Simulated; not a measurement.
## Run report: CH₆Cl₂Si₂, single-point calculation

The run: single-point calculation of CH₆Cl₂Si₂. Method and program: RKS wB97M-V/def2-TZVPP.

The geometry comes from this level: PBE0-D4/def2-TZVP.

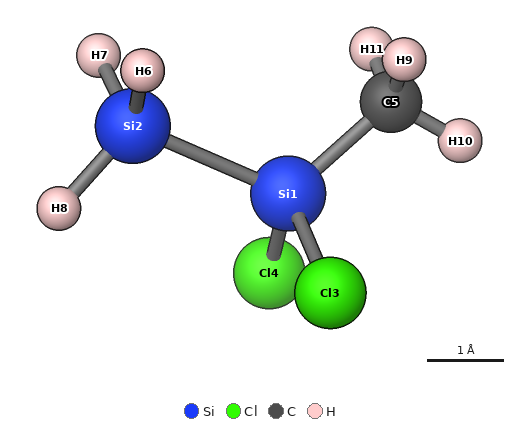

*The structure as given in the input (ball-and-stick view, seen at a tilt; atoms are numbered from 1 in the order of the input).*

Bond lengths as drawn: Cl–Si 2.06 Å, C–H 1.09 Å, C–Si 1.85 Å, H–Si 1.48 to 1.49 Å and Si–Si 2.34 Å.

Input file:
```yaml
crystal:
  periodic: [false, false, false]
  atoms:
    - {symbol: Si, position_ang: [-0.294434, -0.059946, -1.021986]}
    - {symbol: Si, position_ang: [0.775131, -1.639346, 0.327933]}
    - {symbol: Cl, position_ang: [-0.331428, -0.794435, -2.947207]}
    - {symbol: Cl, position_ang: [-2.241517, 0.115089, -0.369664]}
    - {symbol: C, position_ang: [0.471040, 1.628539, -1.050179]}
    - {symbol: H, position_ang: [2.173868, -1.828193, -0.141076]}
    - {symbol: H, position_ang: [0.793529, -1.158884, 1.735407]}
    - {symbol: H, position_ang: [0.041818, -2.927780, 0.248159]}
    - {symbol: H, position_ang: [1.498226, 1.571281, -1.417786]}
    - {symbol: H, position_ang: [-0.099584, 2.288825, -1.706923]}
    - {symbol: H, position_ang: [0.478981, 2.056037, -0.044837]}
basis:
  gaussian: {orbitals: def2-TZVPP}
hamiltonian: {xc: {name: wB97M-V}}
```

Hardware: 4 CPU threads, shared host.

Launch command:
```bash
dft run in.yaml --threads 4 --pin off --events-out ev --progress --plain --max-ram 66560MiB --backend cpu
```

What the program printed:
```
Functional definition: wB97M-V
  name "wB97M-V"
  cite "Mardirossian & Head-Gordon, J. Chem. Phys. 144, 214110 (2016) doi:10.1063/1.4952647"
  cite "Becke, J. Chem. Phys. 107, 8554 (1997) doi:10.1063/1.475007"
  cite "Vydrov & Van Voorhis, J. Chem. Phys. 133, 244103 (2010) doi:10.1063/1.3521275"
  # Of w^i u^j: cxij and so on, Table III.
  parameter omega = 0.3/bohr
  parameter cx = 0.15
  parameter cx01 = 1.007
  parameter cx10 = 0.259
  parameter css00 = 0.443
  parameter css04 = -1.437
  parameter css10 = -4.535
  parameter css20 = -3.390
  parameter css43 = 4.278
  parameter cos00 = 1.000
  parameter cos10 = 1.358
  parameter cos20 = 2.924
  parameter cos21 = -8.812
  parameter cos60 = -1.390
  parameter cos61 = 9.142
  parameter b = 6.0
  parameter c = 0.01
  gx(w, u) = 1 - cx + cx01*u + cx10*w
  gss(w, u) = css00 + css04*u^4 + css10*w + css20*w^2 + css43*w^4*u^3
  gos(w, u) = cos00 + cos10*w + (cos20 + cos21*u)*w^2 + (cos60 + cos61*u)*w^6
  exchange = spin_sum(e_x_unif_sr(omega)*gx(b97_w, b97_u_x)) + cx*exact_x_sr(omega) + exact_x_lr(omega)
  correlation = spin_sum(e_c_pw_mod_same_spin*gss(b97_w, b97_u_same))
      + integral(e_c_pw_mod_opposite_spin*gos(b97_w_opposite, b97_u_opposite)) + vv10(b, c)
1736 factors; their error is unknown
351 factors; integrals over basis functions are off by at most 2.0e-5 eV
mean field evaluation 1: about -41933.8916 eV, gradient 3.8e1 eV
mean field evaluation 2: about -41935.3923 eV, gradient 2.8e1 eV
mean field evaluation 4: about -41937.1767 eV, gradient 8.4e-1 eV
mean field evaluation 8: about -41937.2204 eV, gradient 3.0e-1 eV
mean field evaluation 16: about -41937.2205 eV, gradient 7.9e-5 eV
mean field -41937.22049532 eV, -1541.1644271339 hartree, gradient 7.9e-5 eV, S^2 0.000000; 0 other end points of the search recorded, 0 dependent functions left out
reference -41937.22055215 eV, -1541.1644292223 hartree; 37, 37 occupied and 246, 246 virtual orbitals, 1736 factors
Total energy: -41937.22055215 eV, -1541.1644292223 hartree
```

Results in brief:

```tsv
quantity	value
outcome	converged
total energy	−41937.2206 eV
SCF solution under orbital rotations	stable
wall time	9 s (CPU time 33 s)
peak memory	0.98 GiB
```

Hardware: 4 threads of AMD EPYC 7R13. The machine was shared, and the program was a development build.
